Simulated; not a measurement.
**Ca2Si: a line through an energy map**

How does the energy of Ca2Si (Fm-3m, No. 225; 3 atoms in the cell) vary with strain +e along z and -e/2 along x and y, at amplitude of mode 6 (195 cm⁻¹) = −0.054 Å?

Program: an electronic-structure code. Level of theory: DFT LDA, scalar-relativistic, plane waves, PAW. These are calculated values, not measurements.

1 further run of the same task is left out (set aside as unsound or not needed).

### 1 The system as given

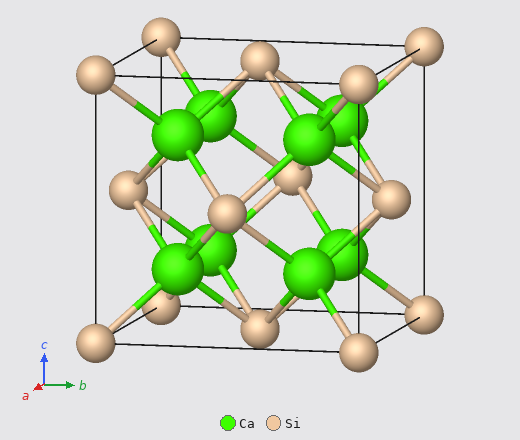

The starting structure, seen slightly off an axis (calcium green, silicon light orange). Atoms on the faces are drawn again on the opposite ones. The cell drawn here is the conventional one.

Coordinates:

```
Ca Si
1.0
     0.00000    3.50173    3.50173
     3.50173    0.00000    3.50173
     3.50173    3.50173    0.00000
Ca Si
2 1
Direct
  0.75000 0.75000 0.75000
  0.25000 0.25000 0.25000
  0.00000 0.00000 0.00000
```

It goes back to an entry of the Materials Project, which need not be the stable form.

It is the result of an earlier relaxation at this level (volume 28.63 Å³/atom; gap on the mesh: 0.40 eV).

### 2 The scan

The energy is mapped over a normal mode and a strain (zone-centre modes of the cell shown) (x along [1 0 0], y along [0 1 0], z along [0 0 1] of the conventional cell).

- amplitude of mode 6 (195 cm⁻¹), largest displacement in the unstrained cell: 7 values from −0.163 to 0.163 Å
- strain +e along z and -e/2 along x and y: 7 values from −7.00 to 7.00 %

Nothing else is relaxed (the pattern is fixed in fractional coordinates). Energies count from the relaxed high-symmetry cell. Points are written as (first, second).

The modes come from a phonon run on the reference cell, made beforehand.

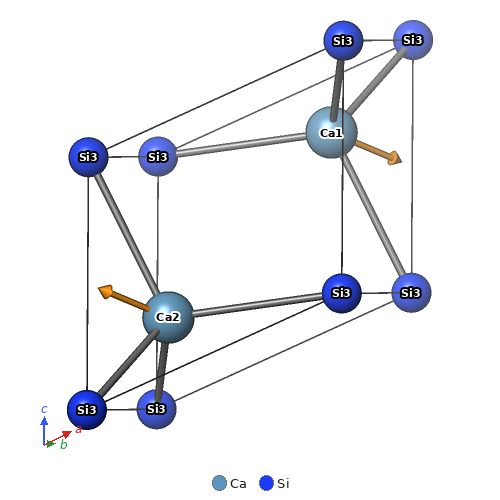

The reference structure; orange arrows give the pattern of the mode.

Displacement patterns for an amplitude of 1 (Å):

| atom | x1 | y1 | z1 |
| --- | --- | --- | --- |
| Ca1 | 0.000 | 0.000 | 1.000 |
| Ca2 | 0.000 | 0.000 | -1.000 |
| Si3 | 0.000 | 0.000 | 0.000 |

### 3 Point (−0.054 Å, −7.00 %)

Contents of input.yaml:

```yaml
crystal:
  lattice:
    - [0.0, 3.6242863276, 3.256605106]
    - [3.6242863276, 0.0, 3.256605106]
    - [3.6242863276, 3.6242863276, 0.0]
  atoms:
    - { symbol: Ca, position: [0.7422466805, 0.7422466805, 0.7577533195] }
    - { symbol: Ca, position: [0.2577533195, 0.2577533195, 0.2422466805] }
    - { symbol: Si, position: [0.0, 0.0, 0.0] }
basis:
  ecutwfc: 420
kpoints:
  mp_grid: { grid: [8, 8, 8] }
hamiltonian:
  xc: lda
  pseudopotentials: { kind: paw }
scf:
  occupations: { method: gaussian, width: 0.05 }
output:
  forces: true
  stress: true
  eigenvalues: true
```

Command:

```bash
dft run input.yaml --threads 1 --pin off --max-ram 2048MiB --backend cpu --events-out ev --progress --plain --runs-dir out
```

What it wrote, shortened:

```text
Warning: RAYON_NUM_THREADS=1 ignored (pool sized by the plan → 1); use --threads N
[...]
Pseudopotentials: kind: paw
Pseudopotential: Ca, paw, valence charge 10, recommended cutoff 420 eV (normal), Ca.paw
Pseudopotential: Si, paw, valence charge 4, recommended cutoff 420 eV (normal), Si.paw
Functional definition: SPW92
[...]
Crystal: 3 atoms, lattice volume = 85.554 Å³
Basis set: ecut = 420 eV, 1651 PW (Γ)
Bands: 16, of which v1, the nominal top of the filled ones, is band 12 counted from 1 (11 counted from 0)
Symmetry: 8 space group operations
Space group: Immm (ITA 71), of the structure as read, at distance tolerance 4.4e-5 Å
k-points: 95 of 512
[...]
SCF iter   1: F=—  HF=-4155.171603 eV  |F-HF|=—  |Δ(HF+E_count)|=         —  Δρ=4.67e-3  dr2=1.47e-2  ethr=1.77e-3  ⟨swp⟩=7.2  Hψ=9454  notcnv=0
[...]
SCF iter   7: F=-4155.169397 eV  HF=-4155.169397 eV  |F-HF|=5.92e-8  |Δ(HF+E_count)|=   5.84e-7  Δρ=5.53e-6  dr2=7.90e-8  ethr=4.17e-10  ⟨swp⟩=3.3  Hψ=6203  notcnv=0
[...]
SCF converged after 7 iterations
Free energy (F): -4155.169397 eV
[...]
E sigma→0 (E₀):  -4155.169351 eV
Entropy (-TS):   -0.000093 eV (-0.031 meV/atom)
Fermi energy:    5.767266 eV
[...]
--- Forces (eV/Å), atoms counted from 1 ---
  atom   1  Ca     0.00000000    -0.00000000     0.40706489
  atom   2  Ca     0.00000000     0.00000000    -0.40706489
  atom   3  Si    -0.00000000    -0.00000000    -0.00000000
[...]
--- Stress (GPa, compression-positive) ---
       -2.452597      -0.390828      -0.000000
       -0.390828      -2.452597       0.000000
       -0.000000       0.000000       4.887733
  P = ⅓ Tr σ = -0.0058 GPa (-0.058 kbar)
--- Band table (eV; the first three rows and the last of 95) ---
  k-point 0: bands = ["-34.6481", "-34.5698", "-16.1762", "-15.9045", "-15.8936", "-15.8110", "-15.8022", "-15.7587", "-1.2216", "4.8348", "4.9090", "5.2135", "6.9585", "7.0941", "7.6250", "10.2696"]
[...]
```

Wall time 12 s (1 thread of Arm Neoverse N1, shared host); peak memory 0.37 GiB.

That is 160 meV from the zero.

### 4 The run at (−0.054 Å, −4.67 %)

Changes to input.yaml since step 3:

```diff
@@ -2,5 +2,5 @@
   lattice:
-    - [0.0, 3.6242863276, 3.256605106]
-    - [3.6242863276, 0.0, 3.256605106]
-    - [3.6242863276, 3.6242863276, 0.0]
+    - [0.0, 3.5834912206, 3.3381953199]
+    - [3.5834912206, 0.0, 3.3381953199]
+    - [3.5834912206, 3.5834912206, 0.0]
   atoms:
@@ -22 +22,5 @@
   eigenvalues: true
+  write_density: true
+  write_potential: true
+  elf: true
+  volumetric_format: npy
```

Command:

```bash
dft run input.yaml --threads 1 --pin off --max-ram 2048MiB --backend cpu --events-out ev --progress --plain --runs-dir out
```

What it wrote, shortened:

```text
[...]
SCF converged after 6 iterations
Free energy (F): -4155.248382 eV
[...]
E sigma→0 (E₀):  -4155.248380 eV
Entropy (-TS):   -0.000005 eV (-0.002 meV/atom)
Fermi energy:    5.726964 eV
[...]
--- Forces (eV/Å), atoms counted from 1 ---
  atom   1  Ca    -0.00000000     0.00000000     0.37387422
  atom   2  Ca     0.00000000    -0.00000000    -0.37387422
  atom   3  Si     0.00000000     0.00000000     0.00000000
[...]
--- Stress (GPa, compression-positive) ---
       -1.633178      -0.402578       0.000000
       -0.402578      -1.633178      -0.000000
       -0.000000      -0.000000       3.311571
  P = ⅓ Tr σ = 0.0151 GPa (0.151 kbar)
--- Band table (eV; the first three rows and the last of 95) ---
  k-point 0: bands = ["-34.6403", "-34.5704", "-16.0998", "-15.9269", "-15.9171", "-15.8053", "-15.7974", "-15.7730", "-1.2365", "4.8457", "4.9252", "5.1163", "7.0477", "7.1245", "7.5129", "10.3345"]
[...]
```

Run time: 17 s. Hardware: 1 thread of Arm Neoverse N1, shared host; peak memory 0.38 GiB.

Axes a, b and c in the maps are those of this run's conventional cell (a, b, c = 5.068, 5.068, 6.676 Å).

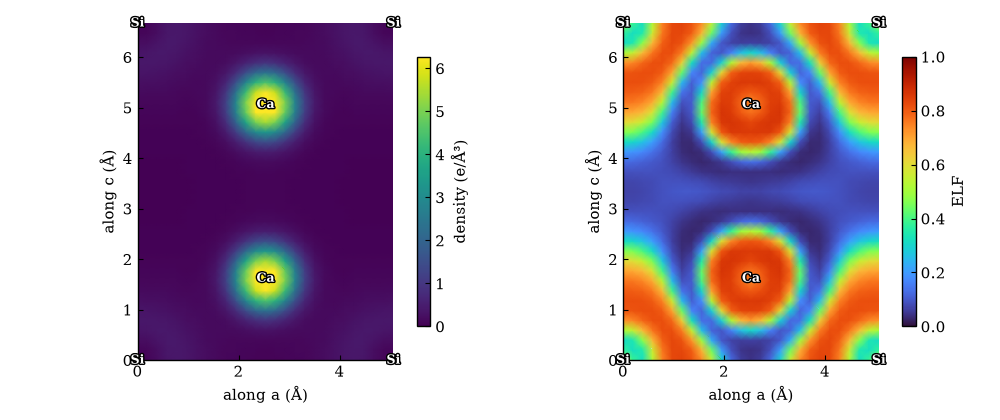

Density (left) and ELF (right) in a lattice plane of the grid's cell (edges 5.07 and 6.68 Å, at 0.000 of the third edge), which holds Ca and Si. Only atoms in the plane are labelled. Both are smooth fields of the valence electrons: close to the nuclei they are not physical.

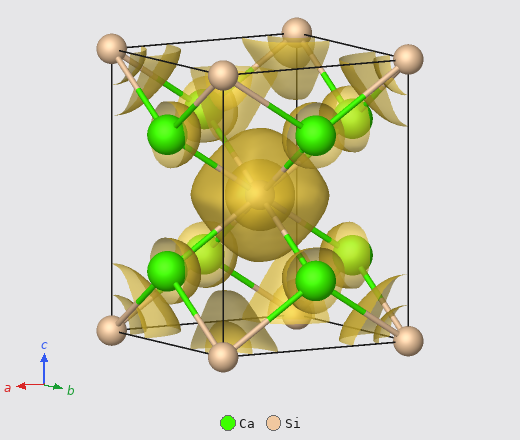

Surface of ELF = 0.76, drawn in one cell.

The highest ELF values outside the cores: 0.84 beside Si, off the lines to its neighbours, 1.2 Å from Si; 0.82 on the Si–Ca line, 1.1 Å from Si.

Energy on the map's scale: 81 meV.

### 5 Point (−0.054 Å, −2.33 %)

Changes to input.yaml since step 4:

```diff
@@ -2,5 +2,5 @@
   lattice:
-    - [0.0, 3.5834912206, 3.3381953199]
-    - [3.5834912206, 0.0, 3.3381953199]
-    - [3.5834912206, 3.5834912206, 0.0]
+    - [0.0, 3.5425210274, 3.4201357065]
+    - [3.5425210274, 0.0, 3.4201357065]
+    - [3.5425210274, 3.5425210274, 0.0]
   atoms:
@@ -22,5 +22 @@
   eigenvalues: true
-  write_density: true
-  write_potential: true
-  elf: true
-  volumetric_format: npy
```

Command:

```bash
dft run input.yaml --threads 1 --pin off --max-ram 2048MiB --backend cpu --events-out ev --progress --plain --runs-dir out
```

What it wrote, shortened:

```text
[...]
SCF converged after 6 iterations
Free energy (F): -4155.296173 eV
[...]
E sigma→0 (E₀):  -4155.296173 eV
Entropy (-TS):   -0.000000 eV (-0.000 meV/atom)
Fermi energy:    5.693843 eV
[...]
--- Forces (eV/Å), atoms counted from 1 ---
  atom   1  Ca    -0.00000000    -0.00000000     0.34004475
  atom   2  Ca    -0.00000000    -0.00000000    -0.34004475
  atom   3  Si    -0.00000000    -0.00000000     0.00000000
[...]
--- Stress (GPa, compression-positive) ---
       -0.819735      -0.417703       0.000000
       -0.417703      -0.819735       0.000000
        0.000000       0.000000       1.716421
  P = ⅓ Tr σ = 0.0257 GPa (0.257 kbar)
--- Band table (eV; the first three rows and the last of 95) ---
  k-point 0: bands = ["-34.6358", "-34.5707", "-16.0346", "-15.9500", "-15.9411", "-15.8008", "-15.7936", "-15.7832", "-1.2456", "4.8669", "4.9511", "5.0269", "7.1335", "7.1517", "7.4053", "10.3103"]
[...]
```

Wall time 12 s (1 thread of Arm Neoverse N1, shared host); peak memory 0.37 GiB.

That is 33 meV from the zero.

### 6 Point (−0.054 Å, 0.00 %)

Changes to input.yaml since step 5:

```diff
@@ -2,5 +2,5 @@
   lattice:
-    - [0.0, 3.5425210274, 3.4201357065]
-    - [3.5425210274, 0.0, 3.4201357065]
-    - [3.5425210274, 3.5425210274, 0.0]
+    - [0.0, 3.5017259204, 3.5017259204]
+    - [3.5017259204, 0.0, 3.5017259204]
+    - [3.5017259204, 3.5017259204, 0.0]
   atoms:
```

Command:

```bash
dft run input.yaml --threads 1 --pin off --max-ram 2048MiB --backend cpu --events-out ev --progress --plain --runs-dir out
```

What it wrote, shortened:

```text
[...]
SCF converged after 6 iterations
Free energy (F): -4155.312896 eV
[...]
E sigma→0 (E₀):  -4155.312896 eV
Fermi energy:    5.683228 eV
[...]
--- Forces (eV/Å), atoms counted from 1 ---
  atom   1  Ca     0.00000000    -0.00000000     0.30631736
  atom   2  Ca     0.00000000    -0.00000000    -0.30631736
  atom   3  Si    -0.00000000    -0.00000000     0.00000000
[...]
--- Stress (GPa, compression-positive) ---
       -0.007650      -0.435445       0.000000
       -0.435445      -0.007650       0.000000
        0.000000       0.000000       0.108026
  P = ⅓ Tr σ = 0.0309 GPa (0.309 kbar)
--- Band table (eV; the first three rows and the last of 95) ---
  k-point 0: bands = ["-34.6337", "-34.5703", "-15.9791", "-15.9736", "-15.9654", "-15.7968", "-15.7901", "-15.7901", "-1.2487", "4.8986", "4.9457", "4.9870", "7.1750", "7.1764", "7.3418", "10.2735"]
[...]
```

Run time: 12 s. Hardware: 1 thread of Arm Neoverse N1, shared host; peak memory 0.37 GiB.

On the map this point reads 17 meV.

### 7 Changed: dr2_threshold 1.0e-06, ecutwfc left out

Changes to input.yaml since step 6:

```diff
@@ -9,4 +9,2 @@
     - { symbol: Si, position: [0.0, 0.0, 0.0] }
-basis:
-  ecutwfc: 420
 kpoints:
@@ -18,5 +16,6 @@
   occupations: { method: gaussian, width: 0.05 }
+  convergence: { dr2_threshold: 1.0e-06 }
 output:
   forces: true
+  eigenvalues: true
   stress: true
-  eigenvalues: true
```

Command:

```bash
dft run input.yaml --threads 1 --pin off --max-ram 2048MiB --backend cpu --events-out ev --progress --plain --runs-dir out
```

What it wrote, shortened:

```text
Warning: scf.convergence.dr2_threshold = 1e-6 eV is looser than this run's default, which is 1e-7 eV or tighter. The error in the forces grows as the threshold's square root, so leave the key out unless less accurate forces are enough
Warning: output.stress: scf.convergence.dr2_threshold = 1e-6 eV is looser than the 3e-10 eV advised for a printed stress (1e-10 eV for each atom of the cell: 3). What an SCF threshold leaves in a stress goes as its square root, and in the free energy as the threshold itself, and one [...]
Warning: RAYON_NUM_THREADS=1 ignored (pool sized by the plan → 1); use --threads N
[...]
[... 4 set-up lines as earlier in the session ...]
[...]
Crystal: 3 atoms, lattice volume = 85.877 Å³
Basis set: ecut = 420 eV, 1687 PW (Γ)
Bands: 16, of which v1, the nominal top of the filled ones, is band 12 counted from 1 (11 counted from 0)
[... 2 set-up lines as earlier in the session ...]
k-points: 95 of 512
[...]
SCF iter   1: F=—  HF=-4155.314499 eV  |F-HF|=—  |Δ(HF+E_count)|=         —  Δρ=4.54e-3  dr2=1.34e-2  ethr=1.77e-3  ⟨swp⟩=7.0  Hψ=9428  notcnv=0
[...]
SCF iter   6: F=-4155.312896 eV  HF=-4155.312896 eV  |F-HF|=2.31e-9  |Δ(HF+E_count)|=   1.98e-8  Δρ=2.12e-6  dr2=4.88e-9  ethr=1.47e-9  ⟨swp⟩=2.2  Hψ=5059  notcnv=0
[...]
SCF converged after 6 iterations
Free energy (F): -4155.312896 eV
[...]
E sigma→0 (E₀):  -4155.312896 eV
Fermi energy:    5.683228 eV
[...]
--- Forces (eV/Å), atoms counted from 1 ---
  atom   1  Ca     0.00000000     0.00000000     0.30632475
  atom   2  Ca     0.00000000     0.00000000    -0.30632475
  atom   3  Si    -0.00000000    -0.00000000    -0.00000000
[...]
--- Stress (GPa, compression-positive) ---
       -0.007635      -0.435445      -0.000000
       -0.435445      -0.007635       0.000000
        0.000000       0.000000       0.108043
  P = ⅓ Tr σ = 0.0309 GPa (0.309 kbar)
--- Band table (eV; the first three rows and the last of 95) ---
  k-point 0: bands = ["-34.6337", "-34.5703", "-15.9791", "-15.9736", "-15.9654", "-15.7968", "-15.7901", "-15.7901", "-1.2487", "4.8986", "4.9457", "4.9870", "7.1750", "7.1764", "7.3418", "10.2735"]
[...]
```

Wall time 12 s (1 thread of Arm Neoverse N1, shared host); peak memory 0.37 GiB.

| run | ending | energy change | pressure (GPa) | gap (eV) | force (eV/Å) | cycles | time |
| --- | --- | --- | --- | --- | --- | --- | --- |
| step 6 | converged | 0 | 0.0 | 0.36 | 0.31 | 6 | 12 s |
| variant | converged | 0.0 meV/atom | 0.0 | 0.36 | 0.31 | 6 | 12 s |

Energy and cycle count are those of the reference, so the change (convergence setting) left the result and the number of cycles as they were.

### 8 The run at (−0.054 Å, 2.33 %)

Changes to input.yaml since step 6:

```diff
@@ -2,5 +2,5 @@
   lattice:
-    - [0.0, 3.5017259204, 3.5017259204]
-    - [3.5017259204, 0.0, 3.5017259204]
-    - [3.5017259204, 3.5017259204, 0.0]
+    - [0.0, 3.4609308134, 3.5833161343]
+    - [3.4609308134, 0.0, 3.5833161343]
+    - [3.4609308134, 3.4609308134, 0.0]
   atoms:
```

Command:

```bash
dft run input.yaml --threads 1 --pin off --max-ram 2048MiB --backend cpu --events-out ev --progress --plain --runs-dir out
```

What it wrote, shortened:

```text
Warning: RAYON_NUM_THREADS=1 ignored (pool sized by the plan → 1); use --threads N
[...]
[... 4 set-up lines as earlier in the session ...]
[...]
Crystal: 3 atoms, lattice volume = 85.842 Å³
Basis set: ecut = 420 eV, 1719 PW (Γ)
Bands: 16, of which v1, the nominal top of the filled ones, is band 12 counted from 1 (11 counted from 0)
[... 2 set-up lines as earlier in the session ...]
k-points: 95 of 512
[...]
SCF iter   1: F=—  HF=-4155.300817 eV  |F-HF|=—  |Δ(HF+E_count)|=         —  Δρ=4.56e-3  dr2=1.36e-2  ethr=1.77e-3  ⟨swp⟩=7.1  Hψ=9433  notcnv=0
[...]
SCF iter   6: F=-4155.299134 eV  HF=-4155.299134 eV  |F-HF|=2.85e-9  |Δ(HF+E_count)|=   1.12e-8  Δρ=2.77e-6  dr2=7.07e-9  ethr=4.17e-10  ⟨swp⟩=5.4  Hψ=6899  notcnv=0
[...]
SCF converged after 6 iterations
Free energy (F): -4155.299134 eV
[...]
E sigma→0 (E₀):  -4155.299133 eV
Entropy (-TS):   -0.000001 eV (-0.000 meV/atom)
Fermi energy:    5.713884 eV
[...]
--- Forces (eV/Å), atoms counted from 1 ---
  atom   1  Ca     0.00000000    -0.00000000     0.27281335
  atom   2  Ca     0.00000000     0.00000000    -0.27281335
  atom   3  Si    -0.00000000     0.00000000    -0.00000000
[...]
--- Stress (GPa, compression-positive) ---
        0.815696      -0.455010       0.000000
       -0.455010       0.815696      -0.000000
       -0.000000       0.000000      -1.527941
  P = ⅓ Tr σ = 0.0345 GPa (0.345 kbar)
--- Band table (eV; the first three rows and the last of 95) ---
  k-point 0: bands = ["-34.6334", "-34.5692", "-15.9976", "-15.9899", "-15.9310", "-15.7945", "-15.7926", "-15.7862", "-1.2457", "4.8716", "4.9411", "5.0332", "7.1009", "7.1941", "7.3987", "10.2527"]
[...]
```

Wall time 12 s (1 thread of Arm Neoverse N1, shared host); peak memory 0.37 GiB.

On the map this point reads 30 meV.

### 9 Changed: lower_state_search off, mixing.algorithm anderson, mixing.beta 0.2, ecutwfc left out

Changes to input.yaml since step 8:

```diff
@@ -9,4 +9,2 @@
     - { symbol: Si, position: [0.0, 0.0, 0.0] }
-basis:
-  ecutwfc: 420
 kpoints:
@@ -18,5 +16,7 @@
   occupations: { method: gaussian, width: 0.05 }
+  lower_state_search: "off"
+  mixing: { algorithm: anderson, beta: 0.2 }
 output:
   forces: true
+  eigenvalues: true
   stress: true
-  eigenvalues: true
```

Command:

```bash
dft run input.yaml --threads 1 --pin off --max-ram 2048MiB --backend cpu --events-out ev --progress --plain --runs-dir out
```

What it wrote, shortened:

```text
Warning: RAYON_NUM_THREADS=1 ignored (pool sized by the plan → 1); use --threads N
[...]
[... 4 set-up lines as earlier in the session ...]
[...]
Crystal: 3 atoms, lattice volume = 85.842 Å³
Basis set: ecut = 420 eV, 1719 PW (Γ)
Bands: 16, of which v1, the nominal top of the filled ones, is band 12 counted from 1 (11 counted from 0)
[... 2 set-up lines as earlier in the session ...]
k-points: 95 of 512
[...]
SCF iter   1: F=—  HF=-4155.300817 eV  |F-HF|=—  |Δ(HF+E_count)|=         —  Δρ=4.56e-3  dr2=1.36e-2  ethr=1.77e-3  ⟨swp⟩=7.1  Hψ=9433  notcnv=0
[...]
SCF converged after 9 iterations
Stability not checked: this state was not tested for a lower state beside it, because the mixer in use, unlike msr1, does not test its closes by its own steps (another_mixer; see scf.mixing.algorithm and scf.lower_state_search)
Free energy (F): -4155.299134 eV
[...]
E sigma→0 (E₀):  -4155.299133 eV
Entropy (-TS):   -0.000001 eV (-0.000 meV/atom)
Fermi energy:    5.713907 eV
[...]
--- Forces (eV/Å), atoms counted from 1 ---
  atom   1  Ca     0.00000000     0.00000000     0.27278122
  atom   2  Ca     0.00000000    -0.00000000    -0.27278122
  atom   3  Si    -0.00000000     0.00000000     0.00000000
[...]
--- Stress (GPa, compression-positive) ---
        0.815716      -0.454960       0.000000
       -0.454960       0.815716       0.000000
       -0.000000       0.000000      -1.527880
  P = ⅓ Tr σ = 0.0345 GPa (0.345 kbar)
--- Band table (eV; the first three rows and the last of 95) ---
  k-point 0: bands = ["-34.6335", "-34.5693", "-15.9977", "-15.9900", "-15.9310", "-15.7946", "-15.7926", "-15.7863", "-1.2457", "4.8716", "4.9411", "5.0332", "7.1009", "7.1941", "7.3987", "10.2526"]
[...]
```

Wall time 14 s (1 thread of Arm Neoverse N1, shared host); peak memory 0.37 GiB.

| run | ending | energy change | pressure (GPa) | gap (eV) | force (eV/Å) | cycles | time |
| --- | --- | --- | --- | --- | --- | --- | --- |
| step 8 | converged | 0 | 0.0 | 0.21 | 0.27 | 6 | 12 s |
| variant | converged | 0.0 meV/atom | 0.0 | 0.21 | 0.27 | 9 | 14 s |

The changed input (search for lower states and mixing) leaves the energy the same to the digits printed. Cost: 9 SCF cycles against 6.

(Continued in part 2 of 2.)
